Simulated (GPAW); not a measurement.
# Energy loss in MgB₂ at growing momentum

MgB₂ in the hexagonal space group P6/mmm, with a = 3.085 Å and c = 3.523 Å. GPAW computed the loss function with PBE in the random-phase approximation, with local fields, on 18 × 18 × 12 k-points and with Lorentzian lines of 0.30 eV full width. Each curve belongs to one momentum that the fast electron hands over, and is widened by a Gaussian of 0.8 eV, much as a spectrometer would do.

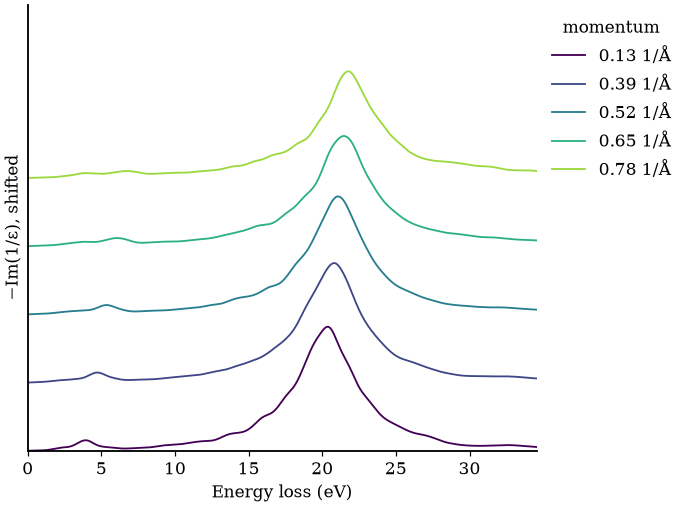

| momentum (1/Å) | highest point (eV) | its height |
| --- | --- | --- |
| 0.13 | 20.4 | 3.74 |
| 0.39 | 20.8 | 3.60 |
| 0.52 | 21.1 | 3.56 |
| 0.65 | 21.5 | 3.32 |
| 0.78 | 21.8 | 3.21 |

The highest point moves up with momentum, from 20.4 to 21.8 eV. Its height falls with each step. The momentum lies across the main axis.

The run also holds a curve at 1.05 1/Å, not shown here.

Wall times in the study that this comes from, which may hold more runs than are used here (GPAW, PBE, MgB2, 3 atoms, cutoff 500 eV), all on 1 thread of Intel Xeon at 2.70GHz, shared host:

| run | k-mesh | local-field cutoff | wall time |
| --- | --- | --- | --- |
| SCF | 9×9×6 | – | 8.4 s |
| states at fixed density | 18×18×12 | – | 2.4 min |
| loss spectrum | 18×18×12 | 50 eV | 3.7 min |

Each time is that of one step. Some steps read the files of earlier runs, which need not all be listed here.
